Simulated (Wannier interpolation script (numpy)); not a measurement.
# MgRh: spin Hall effect against filling

MgRh, cubic, space group Pm3̄m (No. 221), a = 3.099 Å. The run is a PBE calculation with spin–orbit coupling in the unnamed code; Wannier functions (5 × 5 × 5 k-points) carry it to the 100 × 100 × 100 points of the sum, with Fermi occupations at 100 K. In σ^z_xy the upper letter is the direction of the spin, the lower ones those of current and field. The unit, (ħ/e) S/cm, gives half the numbers of ħ/2e. In this cubic crystal one number holds for every such set of perpendicular axes, up to the sign.

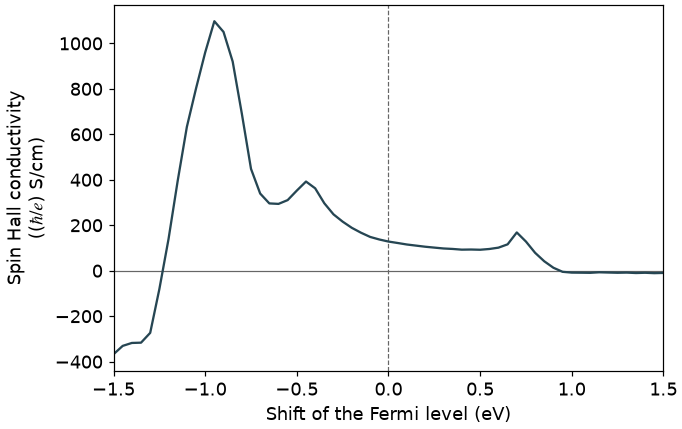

The spin Hall conductivity of the neutral crystal, at zero shift, is 128 (ħ/e) S/cm. Within 0.1 eV to either side it lies between 115 and 148 (ħ/e) S/cm. The curve lies farthest from zero at −0.95 eV, with 1100 (ħ/e) S/cm. Quantum ESPRESSO, with its own potentials, gives 120 (ħ/e) S/cm for the same cell. Small kinks in the curve can come from the finite mesh. Moving along the axis means filling or emptying the same bands, so it only hints at what an alloy would do. What impurities add to the effect isn't part of this sum. Whether MgRh has this structure at room temperature isn't tested here.

Run time: 1.8 min on 2 threads of Arm Neoverse N1, shared host (Wannier interpolation script, sums over meshes up to 100×100×100, PBE, spin-orbit, MgRh, 2 atoms, k-mesh 5×5×5, cutoff 420 eV). The earlier runs whose files it reads are not counted.
